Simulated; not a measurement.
# Geometry relaxation, with input and output: Ti$_{5}$Al$_{2}$C$_{3}$ (part 1 of 2)

The run: geometry relaxation of Ti$_{5}$Al$_{2}$C$_{3}$ (R-3m, 10 atoms in the cell). Method and program: DFT r2SCAN, scalar-relativistic, plane waves, PAW, no spin polarisation.

The structure derives from a Materials Project entry. It belongs to a series of runs on one base structure; here: the database's cell, atoms relaxed.

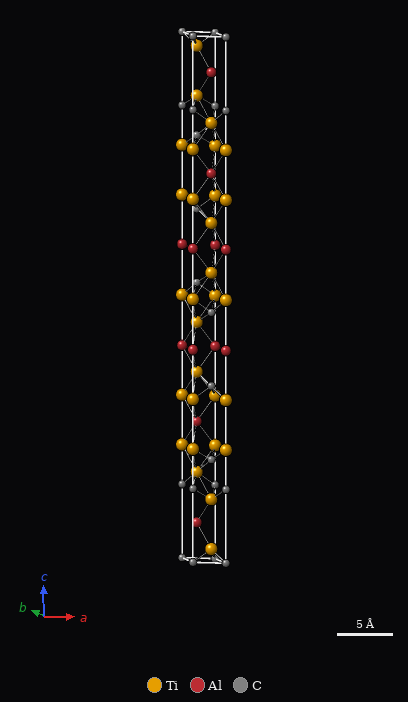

The structure as given in the input (ball-and-stick view of the cell 3 times as large as that of the calculation, set on its symmetry axes, seen slightly off an axis). An atom can appear more than once, as a periodic image.

**Input file**
```yaml
crystal:
  lattice:
    - [1.5365681492, 0.8871380346, 16.2062720596]
    - [-1.5365681492, 0.8871380346, 16.2062720596]
    - [0.0, -1.7742760691, 16.2062720596]
  atoms:
    - { symbol: Ti, position: [0.5, 0.5, 0.5] }
    - { symbol: Ti, position: [0.784806, 0.784806, 0.784806] }
    - { symbol: Ti, position: [0.690151, 0.690151, 0.690151] }
    - { symbol: Ti, position: [0.309849, 0.309849, 0.309849] }
    - { symbol: Ti, position: [0.215194, 0.215194, 0.215194] }
    - { symbol: Al, position: [0.596098, 0.596098, 0.596098] }
    - { symbol: Al, position: [0.403902, 0.403902, 0.403902] }
    - { symbol: C, position: [0.860022, 0.860022, 0.860022] }
    - { symbol: C, position: [0.139978, 0.139978, 0.139978] }
    - { symbol: C, position: [0.0, 0.0, 0.0] }
basis:
  ecutwfc: 500
kpoints:
  mp_grid: { grid: [12, 12, 12] }
hamiltonian:
  xc: r2scan
scf:
  occupations: { method: gaussian, width: 0.1 }
output:
  forces: true
  stress: true
  eigenvalues: true
  write_density: true
  write_potential: true
  elf: true
  volumetric_format: npy
relax:
  adjacent_minimum: "off"
  f_tol: 0.01
  max_steps: 40
```

Run as:
```bash
dft run input.yaml --threads 2 --pin off --max-ram 5120MiB --backend cpu --events-out ev --progress --plain --runs-dir out
```

**Log**
```
Warning: output.stress: scf.convergence.dr2_threshold = 1e-7 eV (the SCF's general default) is looser than the 1e-9 eV advised for a printed stress (1e-10 eV for each atom of the cell: 10). What an SCF threshold leaves in a stress goes as its square root, and in the free energy as the threshold itself, and one threshold admits the most on a small cell: of the crystals measured, under no hybrid functional and no lock of the moments, on runs that ended without the residual-converged pass, on stresses that held no estimate of that error, the worst erred by over 100 MPa in a component at 1e-7 eV an atom and by under 5 at 1e-10. Every solve of this run answers to scf.convergence.dr2_threshold, and the tensor of one is reported: a single SCF on the reported geometry and on this run's grids (its basis.xc_grid and basis.ecutrho_ratio typed), with scf.convergence.dr2_threshold at 1e-9 eV or tighter, prints it and tightens no other solve. Else set scf.convergence.dr2_threshold to 1e-9 eV or tighter. The threshold is an SCF's pass mark: one that does not reach it within its budget of iterations ends unconverged, or closes short of it on a stop that the run arms, and scf.convergence.dr2_threshold's page says what that costs each kind of run
basis.fft_grid_basis auto: the FFT boxes are laid along the combinations [[1, -1, 0], [0, 1, 0], [0, -1, 1]] of the cell's own vectors, 3.073, 16.303 and 3.073 Å long. The dense box has 24×120×24 points. Along the cell's own vectors, as sized, it would have 120×120×120, 25.00 times as many. Of the 12 symmetry operations that the crystal satisfies within crystal.symmetry.tolerance (time reversal apart; of a slab, those that keep its plane) the dense box along the cell's own vectors carries 12, and the one as laid loses 8 of those. basis.fft_grid_basis: typed keeps the cell's own vectors: state it where this run's energies or levels are differenced outside the engine with another run's, or held beside a run that keeps those vectors. Those combinations have planes normal to reciprocal vector 3, as the cell's own vectors have. Each planar average written beside output.write_density, output.write_potential has a row for each plane of the box: 24. The volumetric files lie along those combinations, not along the cell's own vectors: a cube or XSF file states them, and fields.json those of NumPy files.
Engine: dft, x86_64-unknown-linux-gnu
Pseudopotentials: kind: paw
Pseudopotential: Ti, paw, valence charge 12, recommended cutoff 500 eV (meta_gga), Ti.paw
Pseudopotential: Al, paw, valence charge 3, recommended cutoff 500 eV (meta_gga), Al.paw
Pseudopotential: C, paw, valence charge 4, recommended cutoff 500 eV (meta_gga), C.paw
Functional definition: r2SCAN
  parameter k0 = 0.174
  parameter k1 = 0.065
  parameter a1 = 4.9479
  exchange = r2scan_x(k0 = k0, k1 = k1, a1 = a1)
  correlation = r2scan_c
Crystal: 10 atoms, lattice volume = 132.549 Å³
Basis set: ecut = 500 eV, 3413 PW (Γ), FFT grids on a1−a2, a2, −a2+a3, exchange–correlation on 96×480×96 points (64 copies of the dense FFT grid, shifted against one another)
Bands: 49, of which v1, the nominal top of the filled ones, is band 39 counted from 1 (38 counted from 0)
Symmetry: 12 space group operations
Space group: R-3m (ITA 166), of the structure as read, at distance tolerance 5.1e-5 Å
k-points: 189 of 1728
Non-local potential: Ti, projectors of the file, l = 0: 3, l = 1: 2, l = 2: 3, l = 3: 1
Non-local potential: Al, projectors of the file, l = 0: 2, l = 1: 2, l = 2: 1
Non-local potential: C, projectors of the file, l = 0: 2, l = 1: 2, l = 2: 1
PAW form: soft (Blöchl's): semilocal exchange-correlation on the pseudo side does not see the compensation charge
PAW frozen core: Ti, regenerated for the run's functional (the file was generated under x = pbe(κ = 0.804, μ = 0.2195149727645171), c = pbe(β = 0.06672455060314922))
PAW frozen core: Al, regenerated for the run's functional (the file was generated under x = pbe(κ = 0.804, μ = 0.2195149727645171), c = pbe(β = 0.06672455060314922))
PAW frozen core: C, regenerated for the run's functional (the file was generated under x = pbe(κ = 0.804, μ = 0.2195149727645171), c = pbe(β = 0.06672455060314922))
PAW one-centre angular grid: Ti, 590 points (default); XC on 160 Gauss nodes
PAW one-centre angular grid: Al, 302 points (default); XC on 160 Gauss nodes
PAW one-centre angular grid: C, 302 points (default); XC on 239 of its mesh's 2573 points in the sphere
Initial density: superposition of atomic densities (neutral atoms: chi_scale 0, normalization atom), corrected by the library's trained network
Initial wavefunctions: pseudopotential atomic-orbital guess
Functional: x = r2scan, c = r2scan; τ floored in thin density (d = 2e-4 eV/Å³)
SCF iter   1: F=—  HF=-14366.050152 eV  |F-HF|=—  |Δ(HF+E_count)|=         —  Δρ=1.64e-2  dr2=4.52e-1  dr2_τ=4.97e-1  ethr=1.77e-3  ⟨swp⟩=5.2  Hψ=37379  notcnv=0  defer=21
preconditioner: auto → Kerker (q_TF=auto, 2.498 Å⁻¹)  [metal: Δε(μ)=0.034 eV  Ē_g=6.260 eV  σ=0.100 eV  W_gap=0.19  n_scr=36 (ndim 8)  ℏωp=19.9 eV  f_vac=0.000  D(μ)=3.50/eV (n_scr^D=10)]
SCF iter   2: F=—  HF=-14366.207423 eV  |F-HF|=—  |Δ(HF+E_count)|=   1.57e-1  Δρ=4.35e-3  dr2=3.49e-2  dr2_τ=7.68e-3  ethr=5.80e-4  ⟨swp⟩=3.4  Hψ=19512  notcnv=0  defer=754
SCF iter   3: F=—  HF=-14366.211875 eV  |F-HF|=—  |Δ(HF+E_count)|=   4.45e-3  Δρ=2.58e-3  dr2=1.42e-2  dr2_τ=4.32e-4  ethr=4.48e-5  ⟨swp⟩=1.0  Hψ=8507  notcnv=0  defer=754
SCF iter   4: F=—  HF=-14366.214500 eV  |F-HF|=—  |Δ(HF+E_count)|=   2.62e-3  Δρ=8.49e-4  dr2=4.52e-3  dr2_τ=9.89e-5  ethr=1.82e-5  ⟨swp⟩=2.0  Hψ=11385  notcnv=0  defer=754
SCF iter   5: F=—  HF=-14366.214335 eV  |F-HF|=—  |Δ(HF+E_count)|=   1.65e-4  Δρ=3.49e-4  dr2=6.05e-4  dr2_τ=8.92e-6  ethr=5.79e-6  ⟨swp⟩=1.4  Hψ=8735  notcnv=0  defer=754
SCF iter   6: F=—  HF=-14366.214371 eV  |F-HF|=—  |Δ(HF+E_count)|=   3.61e-5  Δρ=2.35e-4  dr2=1.81e-4  dr2_τ=8.95e-6  ethr=7.76e-7  ⟨swp⟩=2.0  Hψ=12617  notcnv=0  defer=754
SCF iter   7: F=—  HF=-14366.214362 eV  |F-HF|=—  |Δ(HF+E_count)|=   9.20e-6  Δρ=7.57e-5  dr2=2.35e-5  dr2_τ=4.38e-7  ethr=2.32e-7  ⟨swp⟩=2.0  Hψ=11417  notcnv=0  defer=754
SCF iter   8: F=—  HF=-14366.214363 eV  |F-HF|=—  |Δ(HF+E_count)|=   1.17e-6  Δρ=5.15e-5  dr2=5.50e-6  dr2_τ=4.14e-7  ethr=3.01e-8  ⟨swp⟩=2.0  Hψ=11808  notcnv=0  defer=754
SCF iter   9: F=-14366.214363 eV  HF=-14366.214363 eV  |F-HF|=1.98e-7  |Δ(HF+E_count)|=   2.89e-7  Δρ=9.35e-6  dr2=2.95e-7  dr2_τ=5.49e-9  ethr=3.21e-9  ⟨swp⟩=15.9  Hψ=70686  notcnv=0
SCF 1 converged in 9 iterations: F = -14366.214363 eV  dr2 = 2.95e-7
  Residual-converged pass: ⟨swp⟩=1.0  Hψ=10021  notcnv=0  max |occ|·‖R‖ = 7.1e-9 eV (tolerance 1.0e-8 eV)  dr2=2.95e-7  dr2_τ=5.49e-9  dr2_onsite=1.17e-8  max |Δocc| = 4.7e-10
  greatest PAW one-centre occupation: 1.001 electrons in one spin orbital (limit 2), on the Ti atom at site 0 (counted from 0), in its partial waves of l = 1
relax step   1: F+E_penalty+E_count = -14366.21436277 eV  Δ(F+E_penalty+E_count) = +0.000e0 eV  max|allowed force component| = 1.731e-1 eV/Å  Δτ_max = 0.0000 Å  (9 SCF iters, dr2 threshold 2.50e-6 eV, accepted)
Initial density: handed on by an earlier stage of this run
Initial wavefunctions: those handed on with the density
iter 1 solved again at ethr=2.61e-5 eV; its pass at ethr=3.10e-3 eV (dr2=2.04e-2 eV) is discarded
SCF iter   1: F=—  HF=-14366.207391 eV  |F-HF|=—  |Δ(HF+E_count)|=         —  Δρ=1.39e-3  dr2=1.86e-2  dr2_τ=1.93e-2  ethr=2.61e-5  ⟨swp⟩=1.2  Hψ=23305  notcnv=0  defer=296
preconditioner: auto → Kerker (q_TF=auto, 2.498 Å⁻¹)  [metal: Δε(μ)=0.033 eV  Ē_g=6.079 eV  σ=0.100 eV  W_gap=0.18  n_scr=36 (ndim 8)  ℏωp=19.9 eV  f_vac=0.000  D(μ)=3.65/eV (n_scr^D=10)]
SCF iter   2: F=—  HF=-14366.216493 eV  |F-HF|=—  |Δ(HF+E_count)|=   9.10e-3  Δρ=7.88e-4  dr2=7.01e-3  dr2_τ=4.06e-5  ethr=2.38e-5  ⟨swp⟩=1.3  Hψ=8567  notcnv=0  defer=296
SCF iter   3: F=—  HF=-14366.216140 eV  |F-HF|=—  |Δ(HF+E_count)|=   3.53e-4  Δρ=6.52e-4  dr2=2.47e-3  dr2_τ=8.59e-5  ethr=8.98e-6  ⟨swp⟩=2.0  Hψ=10929  notcnv=0  defer=296
SCF iter   4: F=—  HF=-14366.215962 eV  |F-HF|=—  |Δ(HF+E_count)|=   1.78e-4  Δρ=2.34e-4  dr2=1.32e-4  dr2_τ=2.50e-6  ethr=3.17e-6  ⟨swp⟩=2.0  Hψ=10361  notcnv=0  defer=296
SCF iter   5: F=—  HF=-14366.216001 eV  |F-HF|=—  |Δ(HF+E_count)|=   3.87e-5  Δρ=1.65e-4  dr2=1.03e-4  dr2_τ=4.56e-6  ethr=1.69e-7  ⟨swp⟩=2.0  Hψ=12208  notcnv=0  defer=290
SCF iter   6: F=—  HF=-14366.215992 eV  |F-HF|=—  |Δ(HF+E_count)|=   9.38e-6  Δρ=4.74e-5  dr2=2.91e-5  dr2_τ=3.84e-7  ethr=1.32e-7  ⟨swp⟩=2.0  Hψ=11401  notcnv=0  defer=289
SCF iter   7: F=-14366.215991 eV  HF=-14366.215991 eV  |F-HF|=3.67e-7  |Δ(HF+E_count)|=   5.55e-7  Δρ=2.21e-5  dr2=9.50e-7  dr2_τ=2.99e-8  ethr=2.40e-9  ⟨swp⟩=13.1  Hψ=63217  notcnv=0
SCF 2 converged in 7 iterations: F = -14366.215991 eV  dr2 = 9.50e-7
relax step   2: F+E_penalty+E_count = -14366.21599085 eV  Δ(F+E_penalty+E_count) = -1.628e-3 eV  max|allowed force component| = 6.568e-2 eV/Å  Δτ_max = 0.0121 Å  (7 SCF iters, dr2 threshold 1.87e-6 eV, accepted)
SCF iter   1: F=—  HF=-14366.215982 eV  |F-HF|=—  |Δ(HF+E_count)|=         —  Δρ=3.69e-4  dr2=6.50e-4  dr2_τ=8.23e-4  ethr=2.45e-5  ⟨swp⟩=1.2  Hψ=12315  notcnv=0
preconditioner: auto → Kerker (q_TF=auto, 2.498 Å⁻¹)  [metal: Δε(μ)=0.026 eV  Ē_g=6.087 eV  σ=0.100 eV  W_gap=0.14  n_scr=36 (ndim 8)  ℏωp=19.9 eV  f_vac=0.000  D(μ)=3.80/eV (n_scr^D=10)]
SCF iter   2: F=—  HF=-14366.216261 eV  |F-HF|=—  |Δ(HF+E_count)|=   2.79e-4  Δρ=2.06e-4  dr2=9.53e-5  dr2_τ=7.47e-6  ethr=8.33e-7  ⟨swp⟩=2.1  Hψ=13430  notcnv=0
SCF iter   3: F=—  HF=-14366.216293 eV  |F-HF|=—  |Δ(HF+E_count)|=   3.16e-5  Δρ=1.01e-4  dr2=5.30e-5  dr2_τ=6.63e-7  ethr=1.22e-7  ⟨swp⟩=2.0  Hψ=10951  notcnv=0
SCF iter   4: F=—  HF=-14366.216289 eV  |F-HF|=—  |Δ(HF+E_count)|=   4.06e-6  Δρ=2.64e-5  dr2=2.27e-6  dr2_τ=1.07e-7  ethr=6.80e-8  ⟨swp⟩=2.0  Hψ=11740  notcnv=0
SCF iter   5: F=—  HF=-14366.216288 eV  |F-HF|=—  |Δ(HF+E_count)|=   7.39e-8  Δρ=1.35e-5  dr2=3.50e-7  dr2_τ=1.79e-8  ethr=2.90e-9  ⟨swp⟩=2.0  Hψ=10462  notcnv=0
SCF iter   6: F=-14366.216288 eV  HF=-14366.216288 eV  |F-HF|=2.49e-7  |Δ(HF+E_count)|=   1.87e-8  Δρ=5.38e-6  dr2=2.64e-7  dr2_τ=3.86e-9  ethr=3.46e-10  ⟨swp⟩=11.9  Hψ=57431  notcnv=0
SCF 3 converged in 6 iterations: F = -14366.216288 eV  dr2 = 2.64e-7
relax step   3: F+E_penalty+E_count = -14366.21628821 eV  Δ(F+E_penalty+E_count) = -2.974e-4 eV  max|allowed force component| = 2.025e-2 eV/Å  Δτ_max = 0.0034 Å  (6 SCF iters, dr2 threshold 2.70e-7 eV, accepted)
SCF iter   1: F=—  HF=-14366.216270 eV  |F-HF|=—  |Δ(HF+E_count)|=         —  Δρ=9.30e-5  dr2=2.76e-5  dr2_τ=4.40e-5  ethr=9.53e-7  ⟨swp⟩=2.0  Hψ=14580  notcnv=0
preconditioner: auto → Kerker (q_TF=auto, 2.498 Å⁻¹)  [metal: Δε(μ)=0.025 eV  Ē_g=6.086 eV  σ=0.100 eV  W_gap=0.14  n_scr=36 (ndim 8)  ℏωp=19.9 eV  f_vac=0.000  D(μ)=3.80/eV (n_scr^D=10)]
SCF iter   2: F=—  HF=-14366.216315 eV  |F-HF|=—  |Δ(HF+E_count)|=   4.52e-5  Δρ=5.53e-5  dr2=4.90e-6  dr2_τ=3.11e-7  ethr=3.54e-8  ⟨swp⟩=2.0  Hψ=12725  notcnv=0
SCF iter   3: F=—  HF=-14366.216314 eV  |F-HF|=—  |Δ(HF+E_count)|=   5.27e-7  Δρ=2.89e-5  dr2=2.51e-6  dr2_τ=4.90e-8  ethr=6.28e-9  ⟨swp⟩=2.0  Hψ=11882  notcnv=0
SCF iter   4: F=—  HF=-14366.216314 eV  |F-HF|=—  |Δ(HF+E_count)|=   2.12e-7  Δρ=8.15e-6  dr2=3.57e-7  dr2_τ=8.88e-9  ethr=3.22e-9  ⟨swp⟩=2.0  Hψ=12055  notcnv=0
SCF iter   5: F=-14366.216314 eV  HF=-14366.216314 eV  |F-HF|=1.71e-8  |Δ(HF+E_count)|=  5.69e-10  Δρ=4.41e-6  dr2=3.49e-8  dr2_τ=1.05e-9  ethr=1.28e-10  ⟨swp⟩=9.9  Hψ=51831  notcnv=0
SCF 4 converged in 5 iterations: F = -14366.216314 eV  dr2 = 3.49e-8
relax step   4: F+E_penalty+E_count = -14366.21631392 eV  Δ(F+E_penalty+E_count) = -2.571e-5 eV  max|allowed force component| = 1.587e-3 eV/Å  Δτ_max = 0.0012 Å  (5 SCF iters, accepted)
iter 1 solved again at ethr=4.47e-11 eV; its pass at ethr=3.10e-3 eV (dr2=3.49e-8 eV) is discarded
SCF iter   1: F=—  HF=-14366.216314 eV  |F-HF|=—  |Δ(HF+E_count)|=         —  Δρ=4.41e-6  dr2=3.49e-8  dr2_τ=1.05e-9  ethr=4.47e-11  ⟨swp⟩=1.0  Hψ=26309  notcnv=0
SCF iter   2: F=-14366.216314 eV  HF=-14366.216314 eV  |F-HF|=2.13e-8  |Δ(HF+E_count)|=  8.69e-10  Δρ=2.61e-6  dr2=2.91e-8  dr2_τ=2.82e-10  ethr=4.47e-11  ⟨swp⟩=7.8  Hψ=46013  notcnv=0
SCF 5 converged in 2 iterations: F = -14366.216314 eV  dr2 = 2.91e-8
```

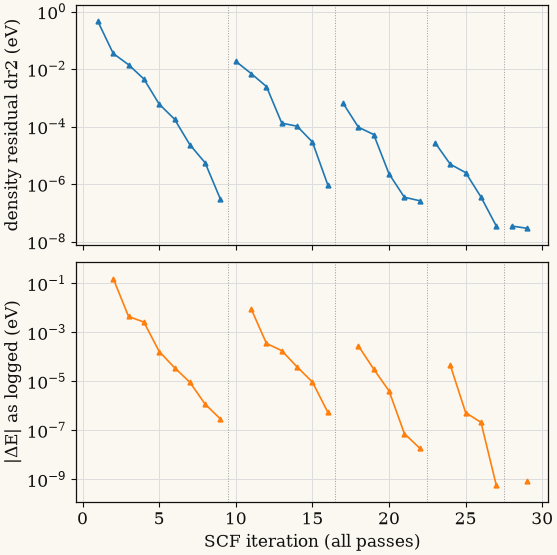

Convergence of the self-consistent field: density residual dr2 and size of the energy change against the SCF iteration. Dotted lines part the SCF passes that the log prints in full.

Run time: the r2SCAN relaxation behind this (10 atoms in its input) took 2.8 min (wall time) on 2 threads of Intel Xeon 6975P-C (Granite Rapids), with a peak memory of 2 GiB. The host was shared with other jobs. The program was a development build.
